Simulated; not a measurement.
Single-point calculation, with input and output: C₂H₆N₂

System: C₂H₆N₂.
Method: RKS PBE0-D4/def2-TZVPPD.

The geometry is a complex of two molecules. The geometry comes from this level: PBE0-D4/def2-TZVP.

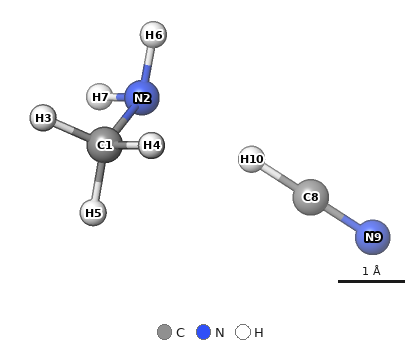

Fig. 1: The input geometry (ball-and-stick view, seen at a tilt; atoms are numbered from 1 in the order of the input).

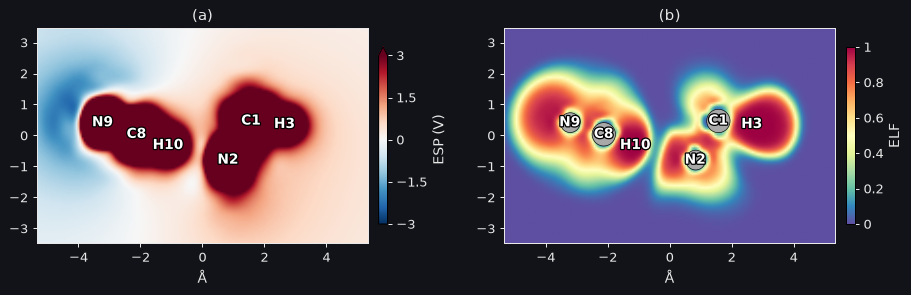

Fig. 2: (a) electrostatic potential; (b) ELF on the plane of atoms N2, C1 and H3. Grey discs, where drawn, cover atomic cores. C–N (1.15 Å): the ELF peaks at about 0.85 between the atoms; a double or triple bond. C–H (1.10 Å): the ELF climbs to about 1 towards the hydrogen, as it does in any bond to H; a covalent bond by its length.

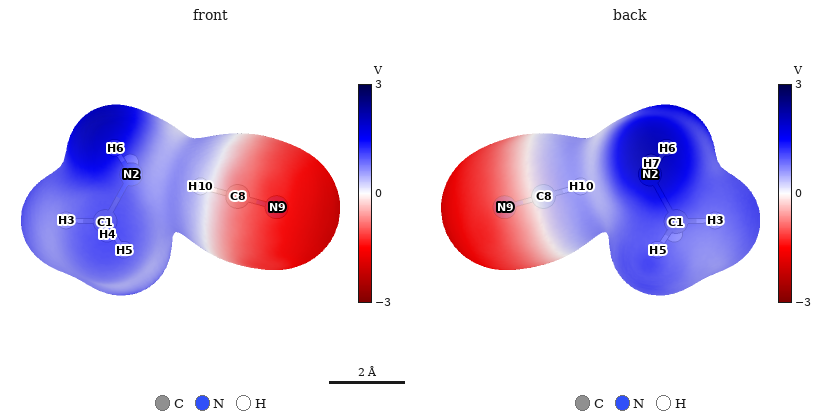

Fig. 3: The molecular electrostatic potential painted on the density surface at 0.002 e/bohr³, seen at a tilt and from behind; the colour scale runs from red (negative) to blue (positive).

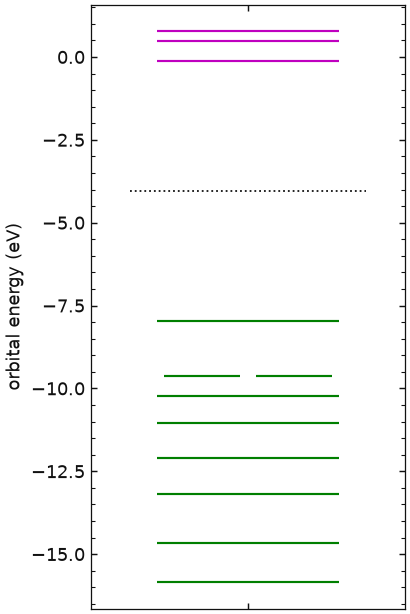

Fig. 4: Orbital energies near the frontier; the dotted line parts filled from empty levels, and levels within 0.02 eV of each other stand side by side. Highest filled −7.97 eV, lowest empty −0.11 eV, 7.86 eV apart.

The input that produced these results follows, with the program's output.

The input:
```yaml
crystal:
  periodic: [false, false, false]
  atoms:
    - {symbol: C, position_ang: [0.428183, 0.133638, -1.256162]}
    - {symbol: N, position_ang: [-0.781204, 0.013471, -0.449568]}
    - {symbol: H, position_ang: [0.247659, 0.227761, -2.333502]}
    - {symbol: H, position_ang: [1.059660, -0.741763, -1.093206]}
    - {symbol: H, position_ang: [0.994993, 1.007525, -0.929538]}
    - {symbol: H, position_ang: [-1.319789, -0.795725, -0.733965]}
    - {symbol: H, position_ang: [-1.379471, 0.819754, -0.582770]}
    - {symbol: C, position_ang: [0.242232, -0.220372, 2.444016]}
    - {symbol: N, position_ang: [0.689221, -0.302432, 3.497661]}
    - {symbol: H, position_ang: [-0.181483, -0.141957, 1.437033]}
basis:
  gaussian: {orbitals: "def2-TZVPPD.json"}
hamiltonian: {xc: pbe0, dispersion: d4}
output: {orbitals: {seedname: orbitals}}
```

Command:
```bash
dft run in.yaml --threads 4 --pin off --events-out ev --progress --plain --max-ram 9574MiB
```

Output:
```
Functional definition: PBE0
  name "PBE0"
  cite "Adamo & Barone, J. Chem. Phys. 110, 6158 (1999) doi:10.1063/1.478522"
  cite "Perdew, Burke & Ernzerhof, Phys. Rev. Lett. 77, 3865 (1996) doi:10.1103/PhysRevLett.77.3865"
  parent pbe
  parameter a = 0.25
  parameter kappa = 0.804
  parameter beta = 0.06672455060314922
  exchange = (1 - a)*pbe_x(kappa = kappa, mu = beta*pi^2/3) + a*exact_x
  correlation = pbe_c(beta = beta)
1060 factors; their error is unknown
mean field evaluation 1: about -5137.9584 eV, gradient 6.6e1 eV
mean field evaluation 2: about -5129.8280 eV, gradient 8.8e1 eV
mean field evaluation 4: about -5146.6504 eV, gradient 6.3e0 eV
mean field evaluation 8: about -5146.7294 eV, gradient 1.4e-1 eV
mean field evaluation 16: about -5146.7262 eV, gradient 6.8e-5 eV
mean field -5146.72624183 eV, -189.1387008110 hartree, gradient 6.8e-5 eV, S^2 0.000000; 0 other end points of the search recorded, 0 dependent functions left out
reference -5146.72627643 eV, -189.1387020826 hartree; 16, 16 occupied and 234, 234 virtual orbitals, 1060 factors
Total energy: -5146.81875696 eV, -189.1421006792 hartree
```

Key numbers:

| quantity | value |
| --- | --- |
| outcome | converged |
| total energy | −5146.8188 eV |
| mean-field energy | −5146.7263 eV |
| dispersion energy | −0.0925 eV |
| SCF solution under orbital rotations | stable |
| HOMO | −7.97 eV |
| LUMO | −0.11 eV |
| hardware | 4 threads of Arm Neoverse V2, 23 GiB of memory available, shared host |
| wall time | 1.8 s (CPU time 6.2 s) |
| peak memory | 0.44 GiB |
